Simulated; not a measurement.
Single-point calculation of AlZnH3S

System: AlZnH3S.
Method: RKS wB97M-V/def2-TZVPP.

The geometry comes from this level: PBE0-D4/def2-TZVP.

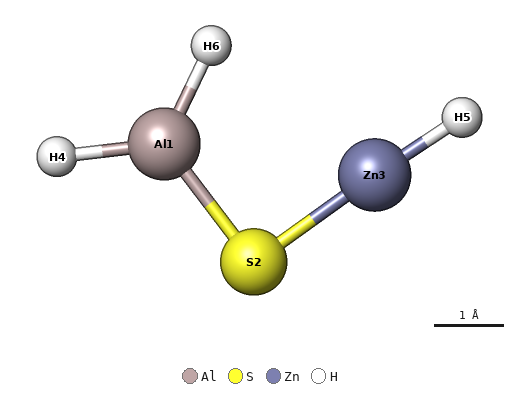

*The structure as given in the input (ball-and-stick view, seen on its broad side; atoms are numbered from 1 in the order of the input). Sticks mark near contacts.*

### Input file
```yaml
crystal:
  periodic: [false, false, false]
  atoms:
    - {symbol: Al, position_ang: [-0.199300, -0.386329, -0.409695]}
    - {symbol: S, position_ang: [1.884649, -0.116865, 0.111720]}
    - {symbol: Zn, position_ang: [1.393042, 1.469819, 1.517419]}
    - {symbol: H, position_ang: [-0.627959, -1.472245, -1.472198]}
    - {symbol: H, position_ang: [1.108174, 2.591135, 2.518696]}
    - {symbol: H, position_ang: [-1.256843, 0.552119, 0.322563]}
basis:
  gaussian: {orbitals: def2-TZVPP}
hamiltonian: {xc: {name: wB97M-V}}
```

Run on 2 threads of Arm Neoverse V1, 23 GiB of memory available, shared host.

Launch command:
```bash
dft run in.yaml --threads 2 --pin off --events-out ev --progress --plain --max-ram 4352MiB
```

### Log
```
Functional definition: wB97M-V
  name "wB97M-V"
  cite "Mardirossian & Head-Gordon, J. Chem. Phys. 144, 214110 (2016) doi:10.1063/1.4952647"
  cite "Becke, J. Chem. Phys. 107, 8554 (1997) doi:10.1063/1.475007"
  cite "Vydrov & Van Voorhis, J. Chem. Phys. 133, 244103 (2010) doi:10.1063/1.3521275"
  # Of w^i u^j: cxij and so on, Table III.
  parameter omega = 0.3/bohr
  parameter cx = 0.15
  parameter cx01 = 1.007
  parameter cx10 = 0.259
  parameter css00 = 0.443
  parameter css04 = -1.437
  parameter css10 = -4.535
  parameter css20 = -3.390
  parameter css43 = 4.278
  parameter cos00 = 1.000
  parameter cos10 = 1.358
  parameter cos20 = 2.924
  parameter cos21 = -8.812
  parameter cos60 = -1.390
  parameter cos61 = 9.142
  parameter b = 6.0
  parameter c = 0.01
  gx(w, u) = 1 - cx + cx01*u + cx10*w
  gss(w, u) = css00 + css04*u^4 + css10*w + css20*w^2 + css43*w^4*u^3
  gos(w, u) = cos00 + cos10*w + (cos20 + cos21*u)*w^2 + (cos60 + cos61*u)*w^6
  exchange = spin_sum(e_x_unif_sr(omega)*gx(b97_w, b97_u_x)) + cx*exact_x_sr(omega) + exact_x_lr(omega)
  correlation = spin_sum(e_c_pw_mod_same_spin*gss(b97_w, b97_u_same))
      + integral(e_c_pw_mod_opposite_spin*gos(b97_w_opposite, b97_u_opposite)) + vv10(b, c)
1276 factors; their error is unknown
238 factors; integrals over basis functions are off by at most 2.2e-5 eV
mean field evaluation 1: about -65897.1804 eV, gradient 3.5e1 eV
mean field evaluation 2: about -65896.8906 eV, gradient 5.4e1 eV
mean field evaluation 4: about -65899.1472 eV, gradient 1.6e0 eV
mean field evaluation 8: about -65899.2099 eV, gradient 3.2e-2 eV
mean field -65899.20987595 eV, -2421.7512948524 hartree, gradient 5.7e-5 eV, S^2 0.000000; 0 other end points of the search recorded, 0 dependent functions left out
reference -65899.20993292 eV, -2421.7512969459 hartree; 31, 31 occupied and 159, 159 virtual orbitals, 1276 factors
Total energy: -65899.20993292 eV, -2421.7512969459 hartree
```

### Results in brief

```tsv
quantity	value
outcome	converged
total energy	−65899.2099 eV
SCF solution under orbital rotations	stable
wall time	12 s (CPU time 22 s)
peak memory	0.48 GiB
```
